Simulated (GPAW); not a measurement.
# BiClO: electron bands

BiClO (space group P4/nmm, No. 129), a = 3.886 Å and c = 7.349 Å. These bands were calculated in GPAW with the LDA functional (a plane-wave cutoff of 600 eV). Dots are the computed points. Zero is the top of the valence band.

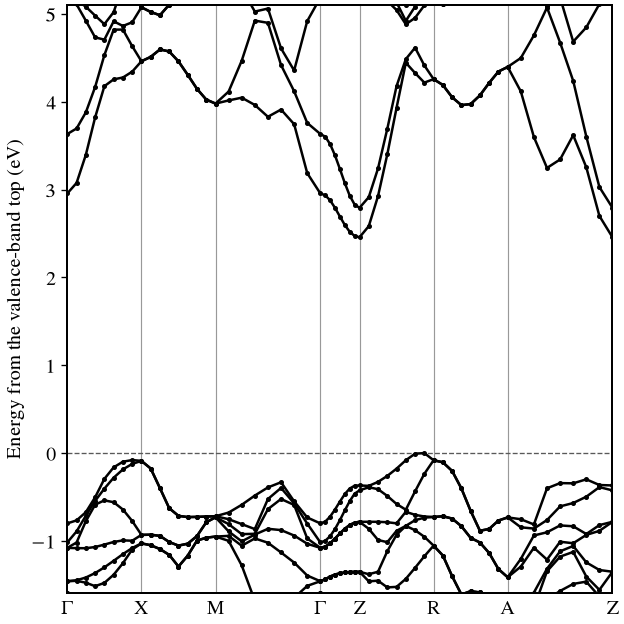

On the lines shown, the highest filled state is between R and Z (about 13 % of the way from R), the lowest empty one at Z. That makes an indirect gap of 2.46 eV. Vertical transitions start at 2.83 eV, at Z. LDA as a rule gives too small a gap, so the measured one is probably larger. Spin–orbit coupling is left out; with Bi in the crystal it would split and shift some of these bands, gaps included.

Wall times in the study that this comes from, which may hold more runs than are used here (GPAW, LDA, BiClO, 6 atoms, cutoff 600 eV), all on 4 MPI ranks of Arm Neoverse V2, shared host:

| run | k-mesh | wall time |
| --- | --- | --- |
| SCF | 6×6×4 | 24 s |
| bands | – | 36 s |

Each time is that of one step. Some steps read the files of earlier runs, which need not all be listed here.
